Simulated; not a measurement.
**Levels of theory for the phonons of LiBe (Pm-3m)**

Wanted: the same phonon run on LiBe (Pm-3m) at several levels of theory.

Calculated with an electronic-structure code; DFT PBEsol, scalar-relativistic, plane waves, PAW, in the first sound run; inputs show where later runs differ.

## Step 1: Set-up

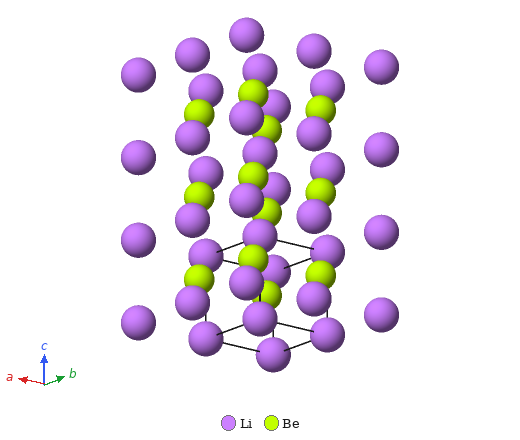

The starting structure, seen from a free direction (lithium purple, beryllium green). 2×2×3 cells are drawn. Some periodic images of atoms are drawn too.

## Step 2: Relaxation

Harmonic phonons are second derivatives at a point where the forces vanish, and they are wanted at zero stress, so atoms and cell are relaxed first.

input.yaml reads:

```yaml
crystal:
  lattice:
    - [2.811153, 0.0, 0.0]
    - [0.0, 2.811153, 0.0]
    - [0.0, 0.0, 2.811153]
  atoms:
    - { symbol: Li, position: [0.0, 0.0, 0.0] }
    - { symbol: Be, position: [0.5, 0.5, 0.5] }
kpoints:
  mp_grid: { grid: [14, 14, 14] }
hamiltonian:
  xc: pbesol
scf:
  occupations: { method: gaussian, width: 0.1 }
output:
  forces: true
  stress: true
  eigenvalues: true
relax:
  adjacent_minimum: "off"
  f_tol: 0.005
  max_steps: 80
  cell: { stress_tol: 0.05 }
```

Started as:

```bash
dft run input.yaml --threads 4 --pin off --max-ram 7168MiB --backend cpu --events-out ev --progress --plain --runs-dir out
```

Numbers of over 12 decimals in the logs are rounded to 6 here.

Output:

```text
Engine: dft, aarch64-unknown-linux-gnu
Pseudopotentials: kind: paw
Pseudopotential: Li, paw, valence charge 3, recommended cutoff 420 eV (normal), Li.paw
Pseudopotential: Be, paw, valence charge 2, recommended cutoff 420 eV (normal), Be.paw
Functional definition: PBEsol
  exchange = pbesol_x
  correlation = pbesol_c
Crystal: 2 atoms, lattice volume = 22.215 Å³
Basis set: ecut = 420 eV, 461 PW (Γ), exchange–correlation on 40×40×40 points (8 copies of the dense FFT grid, shifted against one another)
Bands: 7, of which v1, the nominal top of the filled ones, is band 3 counted from 1 (2 counted from 0)
Symmetry: 48 space group operations
Space group: Pm-3m (ITA 221), of the structure as read, at distance tolerance 2.8e-5 Å
k-points: 120 of 2744
Non-local potential: Li, projectors of the file, l = 0: 3, l = 1: 2, l = 2: 1
Non-local potential: Be, projectors of the file, l = 0: 2, l = 1: 2, l = 2: 1
PAW form: soft (Blöchl's): semilocal exchange-correlation on the pseudo side does not see the compensation charge
PAW frozen core: Be, regenerated for the run's functional, and the local potential with it (the file was generated under x = pbe(κ = 0.804, μ = 0.219515), c = pbe(β = 0.066725))
PAW one-centre angular grid: Li, 110 points (default); XC on 64 Gauss nodes
PAW one-centre angular grid: Be, 110 points (default); XC on 64 Gauss nodes
Initial density: superposition of atomic densities (neutral atoms: chi_scale 0, normalization atom), corrected by the library's trained network
Initial wavefunctions: pseudopotential atomic-orbital guess
Functional: x = pbesol(κ = 0.804, μ = 0.123457), c = pbesol(β = 0.046)
SCF iter   1: F=—  HF=-292.603647 eV  |F-HF|=—  |Δ(HF+E_count)|=         —  Δρ=1.82e-3  dr2=5.62e-4  ethr=1.77e-3  ⟨swp⟩=5.0  Hψ=6744  notcnv=0
preconditioner: auto → none  [metal: Δε(μ)=0.073 eV  Ē_g=10.456 eV  σ=0.100 eV  W_gap=0.37  n_scr=0 (ndim 8)  ℏωp=13.6 eV  f_vac=0.000  D(μ)=0.98/eV (n_scr^D=6)]
SCF iter   2: F=—  HF=-292.603053 eV  |F-HF|=—  |Δ(HF+E_count)|=   5.95e-4  Δρ=7.77e-4  dr2=1.01e-4  ethr=1.12e-5  ⟨swp⟩=2.0  Hψ=1922  notcnv=0
SCF iter   3: F=—  HF=-292.602944 eV  |F-HF|=—  |Δ(HF+E_count)|=   1.09e-4  Δρ=4.81e-5  dr2=3.28e-7  ethr=2.02e-6  ⟨swp⟩=2.4  Hψ=1074  notcnv=0  defer=2
SCF iter   4: F=—  HF=-292.602909 eV  |F-HF|=—  |Δ(HF+E_count)|=   3.51e-5  Δρ=4.23e-6  dr2=3.11e-9  ethr=6.56e-9  ⟨swp⟩=2.0  Hψ=978  notcnv=0  defer=2
iter 5 did not close the SCF: its close was put off for the readings that it lacked (scf_convergence_deferred on its scf_iter line)
SCF iter   5: F=-292.602909 eV  HF=-292.602909 eV  |F-HF|=8.53e-12  |Δ(HF+E_count)|=  3.69e-10  Δρ=4.44e-7  dr2=1.83e-11  ethr=6.22e-11  ⟨swp⟩=2.0  Hψ=1081  notcnv=0  defer=2
SCF iter   6: F=-292.602909 eV  HF=-292.602909 eV  |F-HF|=0.00e0  |Δ(HF+E_count)|=  8.98e-12  Δρ=3.76e-8  dr2=2.62e-13  ethr=1.00e-12  ⟨swp⟩=1.8  Hψ=2547  notcnv=0
SCF 1 converged in 6 iterations: F = -292.602909 eV  dr2 = 2.62e-13
  greatest PAW one-centre occupation: 1.000 electrons in one spin orbital (limit 2), on the Li atom at site 0 (counted from 0), in its partial waves of l = 0
relax step   1: F+E_penalty+E_count = -292.60290882 eV  Δ(F+E_penalty+E_count) = +0.000e0 eV  max|allowed force component| = 1.181e-31 eV/Å  Δτ_max = 0.0000 Å  P = -0.357 GPa  Ω = 22.215 Å³  (6 SCF iters, dr2 threshold 1.00e-7 eV, accepted)
Crystal: 2 atoms, lattice volume = 22.101 Å³
Basis set: ecut = 420 eV, 437 PW (Γ), exchange–correlation on 40×40×40 points (8 copies of the dense FFT grid, shifted against one another)
Initial density: handed on by an earlier stage of this run
Initial wavefunctions: those handed on with the density
iter 1 solved again at ethr=6.05e-8 eV; its pass at ethr=3.10e-3 eV (dr2=3.02e-6 eV) is discarded
SCF iter   1: F=—  HF=-292.603122 eV  |F-HF|=—  |Δ(HF+E_count)|=         —  Δρ=9.47e-5  dr2=2.91e-6  ethr=6.05e-8  ⟨swp⟩=2.1  Hψ=7181  notcnv=0
preconditioner: auto → none  [metal: Δε(μ)=0.074 eV  Ē_g=10.489 eV  σ=0.100 eV  W_gap=0.37  n_scr=0 (ndim 8)  ℏωp=13.7 eV  f_vac=0.000  D(μ)=0.98/eV (n_scr^D=6)]
SCF iter   2: F=—  HF=-292.603083 eV  |F-HF|=—  |Δ(HF+E_count)|=   3.83e-5  Δρ=3.90e-5  dr2=4.41e-7  ethr=5.82e-8  ⟨swp⟩=1.6  Hψ=967  notcnv=0
SCF iter   3: F=-292.603083 eV  HF=-292.603083 eV  |F-HF|=9.94e-10  |Δ(HF+E_count)|=   1.93e-7  Δρ=3.13e-6  dr2=1.11e-9  ethr=4.00e-9  ⟨swp⟩=4.8  Hψ=3952  notcnv=0
SCF 2 converged in 3 iterations: F = -292.603083 eV  dr2 = 1.11e-9
relax step   2: F+E_penalty+E_count = -292.60308308 eV  Δ(F+E_penalty+E_count) = -1.743e-4 eV  max|allowed force component| = 5.547e-32 eV/Å  Δτ_max = 0.0000 Å  P = -0.105 GPa  Ω = 22.101 Å³  energy of the carried Pulay correction = +8.818e-6 eV  (3 SCF iters, dr2 threshold 2.00e-7 eV, accepted)
Crystal: 2 atoms, lattice volume = 22.053 Å³
iter 1 solved again at ethr=1.04e-8 eV; its pass at ethr=3.10e-3 eV (dr2=5.20e-7 eV) is discarded
SCF iter   1: F=—  HF=-292.603140 eV  |F-HF|=—  |Δ(HF+E_count)|=         —  Δρ=4.03e-5  dr2=5.02e-7  ethr=1.04e-8  ⟨swp⟩=2.2  Hψ=7183  notcnv=0
preconditioner: auto → none  [metal: Δε(μ)=0.074 eV  Ē_g=10.504 eV  σ=0.100 eV  W_gap=0.38  n_scr=0 (ndim 8)  ℏωp=13.7 eV  f_vac=0.000  D(μ)=0.97/eV (n_scr^D=6)]
SCF iter   2: F=—  HF=-292.603102 eV  |F-HF|=—  |Δ(HF+E_count)|=   3.81e-5  Δρ=1.72e-5  dr2=7.96e-8  ethr=1.00e-8  ⟨swp⟩=2.0  Hψ=1018  notcnv=0
SCF iter   3: F=-292.603102 eV  HF=-292.603102 eV  |F-HF|=2.05e-10  |Δ(HF+E_count)|=   2.95e-8  Δρ=1.38e-6  dr2=2.36e-10  ethr=5.49e-10  ⟨swp⟩=4.0  Hψ=2080  notcnv=0
SCF 3 converged in 3 iterations: F = -292.603102 eV  dr2 = 2.36e-10
relax step   3: F+E_penalty+E_count = -292.60310211 eV  Δ(F+E_penalty+E_count) = -1.903e-5 eV  max|allowed force component| = 1.325e-31 eV/Å  Δτ_max = 0.0000 Å  P = +0.001 GPa  Ω = 22.053 Å³  energy of the carried Pulay correction = +1.247e-5 eV  (3 SCF iters, dr2 threshold 2.74e-8 eV, accepted)
Initial wavefunctions: pseudopotential atomic-orbital guess (no wavefunctions were taken with the density)
iter 1 solved again at ethr=6.90e-10 eV; its pass at ethr=3.10e-3 eV (dr2=3.45e-8 eV) is discarded
SCF iter   1: F=—  HF=-292.603129 eV  |F-HF|=—  |Δ(HF+E_count)|=         —  Δρ=2.85e-6  dr2=5.81e-10  ethr=6.90e-10  ⟨swp⟩=3.1  Hψ=9228  notcnv=0
SCF iter   2: F=—  HF=-292.603092 eV  |F-HF|=—  |Δ(HF+E_count)|=   3.79e-5  Δρ=1.35e-6  dr2=9.23e-11  ethr=1.16e-11  ⟨swp⟩=2.0  Hψ=1140  notcnv=0
SCF iter   3: F=-292.603092 eV  HF=-292.603092 eV  |F-HF|=3.69e-12  |Δ(HF+E_count)|=  8.48e-11  Δρ=2.74e-7  dr2=4.12e-12  ethr=1.00e-12  ⟨swp⟩=4.3  Hψ=2265  notcnv=0
SCF 4 converged in 3 iterations: F = -292.603092 eV  dr2 = 4.12e-12
relax step   4: F+E_penalty+E_count = -292.60309152 eV  Δ(F+E_penalty+E_count) = +1.059e-5 eV  max|allowed force component| = 4.417e-32 eV/Å  Δτ_max = 0.0000 Å  P = +0.000 GPa  Ω = 22.053 Å³  stress off target by 1.41e-4 GPa  SCF on the basis re-selected at this cell (its energy is not comparable with the rows above)  (3 SCF iters)
basis re-selected at this cell: Δ(F+E_penalty+E_count) = +1.059e-5 eV, ΔP = -0.001 GPa vs the last step (what re-selecting the basis moved, of the pressure what is left beyond the Pulay correction that the steps carried, after the strain that the cell walked since its last selection, with what the two solves' SCF thresholds leave and, on support functions, any second-order correction that the steps lacked; it is no m [...]
SCF converged after 3 iterations
Free energy (F): -292.603092 eV
Harris-Foulkes:  -292.603092 eV  (|F-HF|=3.69e-12)
Internal energy: -292.598220 eV  (E = F + TS)
E sigma→0 (E₀):  -292.600656 eV
Entropy (-TS):   -0.004871 eV (-2.436 meV/atom)
Fermi energy:    3.610964 eV
--- Per-component energies (eV) ---
  E_band       = -77.262589
  E_kinetic    = 40.286932
  E_local      = -115.567600  (includes V_loc(G=0)·N_el)
  E_nonlocal   = -28.242207
  E_hartree    = 36.144634
  E_xc         = -29.024434
  E_vxc        = -33.054433  (∫ρ·V_xc dr)
  E_paw        = -76.799338  (= ΣΔE_a)
  E_vpaw       = -12.974555  (= ΣTr[D̂ρ^β])
  E_aug_tail   = -0.000002  (compensation charges beyond the density's cutoff)
  E_ewald      = -119.405736
  E_core_change = 0.009531  (= ΣΔE_core)
  E_smearing   = -0.004871  (= −TS)
  E_closure    = -0.000000  (closes the sum)
  Σ components = -292.603092   (vs F -292.603092, Δ=0.00e0)
--- Forces (eV/Å), atoms counted from 1 ---
  atom   1  Li     0.00000000     0.00000000    -0.00000000
  atom   2  Be    -0.00000000     0.00000000     0.00000000
  max |Σ_I F_I| component: 9.24e-32 eV/Å
--- Stress (GPa, compression-positive) ---
        0.000141       0.000000       0.000000
        0.000000       0.000141      -0.000000
        0.000000      -0.000000       0.000141
  P = ⅓ Tr σ = 0.0001 GPa (0.001 kbar)
--- Band table (eV; the first three rows and the last of 120) ---
  k-point 0: bands = ["-40.3450", "-2.8213", "9.8918", "9.8918", "9.8918", "14.4288", "14.4288"]
  k-point 1: bands = ["-40.3439", "-2.7561", "9.0797", "9.9759", "9.9759", "14.5252", "15.3676"]
  k-point 2: bands = ["-40.3410", "-2.5605", "7.5341", "10.2260", "10.2260", "14.8141", "17.2248"]
  k-point 119: bands = ["-40.2854", "6.1073", "6.1073", "6.1073", "8.6639", "8.6639", "8.6639"]
--- Relaxed structure (3 steps of the walk, 3 accepted, 1 SCFs on fresh bases) ---
  F+E_penalty+E_count = -292.60309152 eV   max|allowed force component| = 4.417e-32 eV/Å   (the final SCF, on the basis selected at the relaxed cell)
  cell:  # Å, volume = 22.0534 Å³
    - [2.804305, 0, 0]
    - [0, 2.804305, 0]
    - [0, 0, 2.804305]
  atoms:
    - { symbol: Li, position: [0, 0, 0.0] }
    - { symbol: Be, position: [0.5, 0.5, 0.5] }
```

Run time: 1.4 s. Hardware: 4 threads of Arm Neoverse V2, shared host; peak memory 0.29 GiB.

Step by step:

| step | energy less that of the first step (eV) | largest force component (eV/Å) | pressure (GPa) | volume (Å³) |
| --- | --- | --- | --- | --- |
| 1 | 0.0000 | 0.0000 | -0.36 | 22.22 |
| 2 | -0.0002 | 0.0000 | -0.10 | 22.10 |
| 3 | -0.0002 | 0.0000 | 0.00 | 22.05 |
| 4* | -0.0002 | 0.0000 | 0.00 | 22.05 |

Relaxation steps marked * repeat the geometry before them on a plane-wave basis chosen anew for their cell, so energy and pressure can jump there.

The run keeps the 48 symmetry operations that it works with, so distortions that break them were not tested.

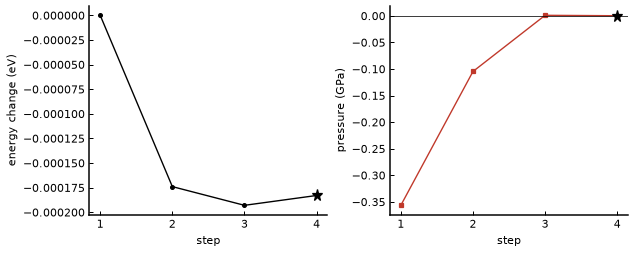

Energy and pressure along the relaxation. Stars mark steps on a basis chosen anew.

| conventional cell, symmetrised | before | after | change |
| --- | --- | --- | --- |
| a (Å) | 2.811 | 2.804 | -0.2 % |
| b (Å) | 2.811 | 2.804 | -0.2 % |
| c (Å) | 2.811 | 2.804 | -0.2 % |
| volume (Å³/atom) | 11.11 | 11.03 | -0.7 % |

Final coordinates:

```xyz
2
Lattice="2.8043 0.0000 0.0000 0.0000 2.8043 0.0000 0.0000 0.0000 2.8043" Properties=species:S:1:pos:R:3 pbc="T T T"
Li    0.0000    0.0000    0.0000
Be    1.4022    1.4022    1.4022
```

Numbers from this step:

| Property | Result |
| --- | --- |
| pressure | 1.41e-4 GPa |
| volume per atom | 11.03 Å³ |
| gap on the k-mesh | 0 eV |

In this step the volume went from 11.11 to 11.03 Å³/atom.

## Step 3: Tight relaxation

Phonons need a cell at rest on their own settings, so the relaxation is repeated with tight tolerances on forces and stress on the k mesh and occupations of the first response run.

input.yaml reads:

```yaml
crystal:
  lattice:
    - [2.8043047116, 0.0, 0.0]
    - [0.0, 2.8043047116, 0.0]
    - [0.0, 0.0, 2.8043047116]
  atoms:
    - { symbol: Li, position: [0.0, 0.0, 0.0] }
    - { symbol: Be, position: [0.5, 0.5, 0.5] }
kpoints:
  mp_grid: { grid: [16, 16, 16] }
hamiltonian:
  xc: pbesol
scf:
  occupations: { method: methfessel_paxton, width: 0.2 }
output:
  forces: true
  stress: true
  eigenvalues: true
relax:
  adjacent_minimum: "off"
  f_tol: 0.001
  max_steps: 60
  cell: { stress_tol: 0.01 }
```

Output:

```text
[...]
Crystal: 2 atoms, lattice volume = 22.053 Å³
Basis set: ecut = 420 eV, 437 PW (Γ), exchange–correlation on 40×40×40 points (8 copies of the dense FFT grid, shifted against one another)
Bands: 7, of which v1, the nominal top of the filled ones, is band 3 counted from 1 (2 counted from 0)
Symmetry: 48 space group operations
[...]
k-points: 165 of 4096
[...]
0.000000       0.000000      -0.000176
  P = ⅓ Tr σ = -0.0002 GPa (-0.002 kbar)
--- Band table (eV; the first three rows and the last of 165) ---
[...]
--- Relaxed structure (3 steps of the walk, 3 accepted, 1 SCFs on fresh bases) ---
[...]
cell:  # Å, volume = 21.9988 Å³
    - [2.801988, 0, 0]
    - [0, 2.801988, 0]
    - [0, 0, 2.801988]
  atoms:
    - { symbol: Li, position: [0, 0, 0] }
    - { symbol: Be, position: [0.500000, 0.500000, 0.500000] }
[key lines of the parts left out:]
SCF converged after 4 iterations
Free energy (F): -292.610898 eV
Fermi energy:    3.699507 eV
```

Run time: 1.7 s. Hardware: 4 threads; peak memory 0.31 GiB; 5.8 s of CPU time.

Little changed from the start: no atom moved by 0.005 Å and no cell edge by 0.1 %.

Numbers from this step:

| Quantity | Value |
| --- | --- |
| pressure | -1.76e-4 GPa |
| volume per atom | 11.00 Å³ |

The forces vanish by symmetry and the pressure is 0.000 GPa, within the tolerances set. The cell now holds 11.00 Å³/atom.

## Step 4: Phonons at this level, cutoff 420 eV, task phonons by linear response

Phonons at the base level, against which the other rungs are read.

input.yaml reads:

```yaml
crystal:
  lattice:
    - [2.8019877479, 0.0, 0.0]
    - [0.0, 2.8019877479, 0.0]
    - [0.0, 0.0, 2.8019877479]
  atoms:
    - { symbol: Li, position: [0.0, 0.0, 0.0] }
    - { symbol: Be, position: [0.5, 0.5, 0.5] }
kpoints:
  mp_grid: { grid: [16, 16, 16] }
hamiltonian:
  xc: pbesol
scf:
  occupations: { method: methfessel_paxton, width: 0.2 }
output:
  eigenvalues: true
phonons:
  method: dfpt
  qmesh: [2, 2, 2]
  temperatures: { t_max: 1000, t_step: 50 }
  qpath:
    path:
      - [[0.0, 0.0, 0.0], [0.0, 0.5, 0.0], [0.5, 0.5, 0.0], [0.0, 0.0, 0.0], [0.5, 0.5, 0.5], [0.0, 0.5, 0.0]]
      - [[0.5, 0.5, 0.5], [0.5, 0.5, 0.0]]
    npoints: 10
```

Output:

```text
[...]
Crystal: 2 atoms, lattice volume = 21.999 Å³
Basis set: ecut = 420 eV, 437 PW (Γ), exchange–correlation on 40×40×40 points (8 copies of the dense FFT grid, shifted against one another)
Bands: 7, of which v1, the nominal top of the filled ones, is band 3 counted from 1 (2 counted from 0)
Symmetry: 48 space group operations
k-points: 165 of 4096
[...]
SCF iter   1: F=—  HF=-292.611616 eV  |F-HF|=—  |Δ(HF+E_count)|=         —  Δρ=1.85e-3  dr2=5.80e-4  ethr=1.77e-3  ⟨swp⟩=5.0  Hψ=9179  notcnv=0
[...]
SCF iter   6: F=-292.610898 eV  HF=-292.610898 eV  |F-HF|=1.14e-13  |Δ(HF+E_count)|=  1.19e-11  S|Δr|=    0.00e0  Δρ=4.19e-8  dr2=3.64e-13  ethr=1.00e-12  ⟨swp⟩=4.5  Hψ=3296  notcnv=0
the search or the solves at the SCF's close seem to have found levels that the self-consistency loop had missed (the run counts 1). By its estimate they hold under 1e-12 electrons; where the run keeps them, the occupations were computed again with them
SCF 1 converged in 6 iterations: F = -292.610898 eV  dr2 = 3.64e-13
[...]
phonons: the bands overlap, so this run is a metal and interpolates without the dipole-dipole term. If the crystal is really an insulator or semiconductor, its LO-TO splitting is missing
NSCF: frozen V_eff on 165 k-points
[...]
DFPT response loops at q = (0, 0, 0) (fractional): preconditioner auto → Kerker (q_TF=auto, 2.131 Å⁻¹) (partly filled bands, converged f_vac=0.000); β = 1.00, the filter's whole step (`scf.mixing.beta` (0.50) is not read by the response loops under this deck's `scf.mixing.preconditioner`; to damp them name `kerker` or `kerker_dos`, under which they read `scf.mixing.beta`, and type it under 1.00, their step now; both keys bind the ground state too); Broyden in place of MSR1
[...]
SCF converged after 6 iterations
[...]
Free energy (F): -292.610898 eV
[...]
Internal energy: -292.613211 eV  (E = F + TS)
E sigma→0 (E₀):  -292.611476 eV
Entropy (-TS):   0.002313 eV (1.156 meV/atom)
Fermi energy:    3.699507 eV
[...]
--- Band table (eV; the first three rows and the last of 165) ---
[...]
--- Phonons (Γ-DFPT): 2 representative perturbations + reference (Σ response iterations 6) ---
  ASR residual: 9.307e-5 → 0.000e0 eV/Å²; symmetrization residual: 5.007e-7 eV/Å²
  ASR residual per site (eV/Å²): 9.67e-6 9.31e-5
  Γ frequencies (cm⁻¹): 0.00 0.00 0.00 560.25 560.25 560.25
--- Phonons (arbitrary-q DFPT): 4 irreducible q on the 2×2×2 mesh ---
  q = [0.0000, 0.0000, 0.0000] (star 1, of the zone-centre solve; hermiticity 2.21e-7, symmetrization 6.28e-14): -0.00 0.00 0.00 560.25 560.25 560.25
  q = [0.0000, 0.0000, -0.5000] (star 3, 4 solved perturbations in 2268 linear systems a pass and spin channel, the states on 729 of 4096 k-point pairs; hermiticity 2.54e-9, symmetrization 1.31e-9): 159.35 394.53 394.53 431.64 431.64 447.14
[...]
q = [-0.5000, -0.5000, -0.5000] (star 1, 2 solved perturbations on 405 of 4096 k-point pairs; hermiticity 6.61e-12, symmetrization 3.31e-12): 285.54 285.54 285.54 503.32 503.32 503.32
  sum rule: each row above includes the acoustic sum rule's correction from the zone centre's row sums; it moved no ω² by more than (1.68 cm⁻¹)²
  mesh force constants: q→R imaginary residual 2.17e-17; ASR residual 9.307e-5 → 0.000e0 eV/Å²; symmetrization residual 4.441e-15 eV/Å²
  interpolated dispersion: 62 rows × 6 modes
  density of states and harmonic sums: on the 22×22×22 q-mesh, interpolated from the force constants of a 2×2×2 supercell (no non-analytic term)
  largest difference from the sums on the solved wave vectors: F 1.64e-1 eV, S 2.46e-4 and C_V 8.27e-5 eV/K
  zero-point energy: 0.133898 eV/cell   skipped modes (ω ≤ 0): 75, of them read as no rigid motion or as one in doubt: 72 (1.674e-1 modes/cell left out, lowest -91.48 cm⁻¹)   left out of the sums: 2.79e-2 of the cell's modes: C_V's classical limit lies that fraction below 3 k_B per atom; for a crystal, a wire or a layer, F and S can be off by more, and a phonons.interpolated_qmesh denser along its periods is the remedy for the sampling
```

Wall time 11 s (4 threads); peak memory 0.52 GiB; 39 s of CPU time.

In the SCF lines HF is the Harris–Foulkes energy and dr2 the Hartree energy of the density residual, in eV; the loop may stop once dr2 is under the threshold and the program's other checks hold. Hψ counts applications of the Hamiltonian.

This step gave:

| Item | Value |
| --- | --- |
| sum-rule residual before enforcement | 9.31e-5 eV/Å² |
| lowest frequency on the path | -91.48 cm⁻¹ |
| point group | m-3m |
| highest frequency on the path or at a solved wavevector | 560.3 cm⁻¹ |
| highest optical mode at the zone centre (no LO-TO term) | 560.2 cm⁻¹ |
| lowest optical zone-centre mode | 560.2 cm⁻¹ |
| lowest mode on the q mesh (acoustic modes at Γ apart) | -91.48 cm⁻¹ |

Patterns of degenerate modes are one choice out of their space. The modes at Γ (shares of kinetic energy by element, %):

| mode | frequency (cm⁻¹) | symmetry | Li % | Be % |
| --- | --- | --- | --- | --- |
| 1 | 0.0 | acoustic | 44 | 56 |
| 2 | 0.0 | acoustic | 44 | 56 |
| 3 | 0.0 | acoustic | 44 | 56 |
| 4 | 560.2 | T1u | 56 | 44 |
| 5 | 560.2 | T1u | 56 | 44 |
| 6 | 560.2 | T1u | 56 | 44 |

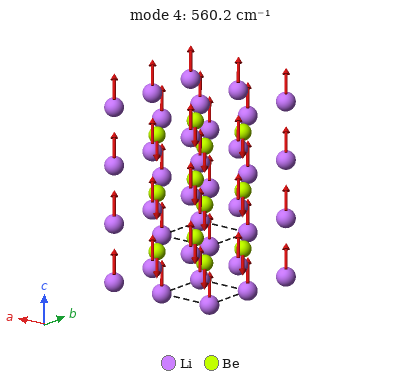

Displacement patterns of mode 4 at Γ; arrows are exaggerated. 2×2×3 cells are drawn. Some periodic images of atoms are drawn too.

Interpolated from a 2×2×2 q mesh, rough between the solved points. The phonon branches at the labelled points (cm⁻¹):

| point | branch 1 | branch 2 | branch 3 | branch 4 | branch 5 | branch 6 |
| --- | --- | --- | --- | --- | --- | --- |
| Γ | 0 | 0 | 0 | 560 | 560 | 560 |
| X | 159 | 394 | 394 | 432 | 432 | 447 |
| M | -92 | -92 | 409 | 433 | 544 | 544 |
| Γ | 0 | 0 | 0 | 560 | 560 | 560 |
| R | 286 | 286 | 286 | 503 | 503 | 503 |
| X | 159 | 394 | 394 | 432 | 432 | 447 |
| jump to R | 286 | 286 | 286 | 503 | 503 | 503 |
| M | -92 | -92 | 409 | 433 | 544 | 544 |

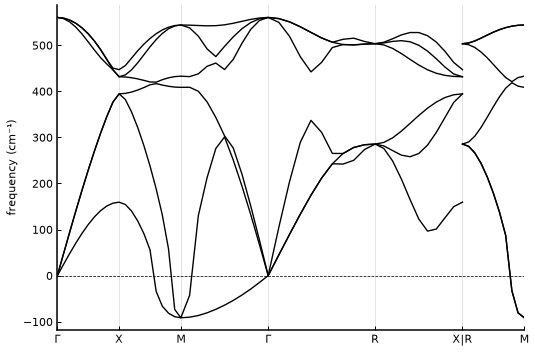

Phonon branches along the path.

Acoustic zeros apart, the lowest mode solved is imaginary, 91.5i cm⁻¹, so the energy falls along it.

[end of part 1 of 3]

[Logs are printed without paths, hosts, clocks, repeated set-up lines and the standing remarks that a program may print on its own settings, such as how far it seeks lower states.]

[Hosts, paths, dates, database ids (printed as entryN), source tags and the programs' standing remarks are cut or masked in the printed files.]
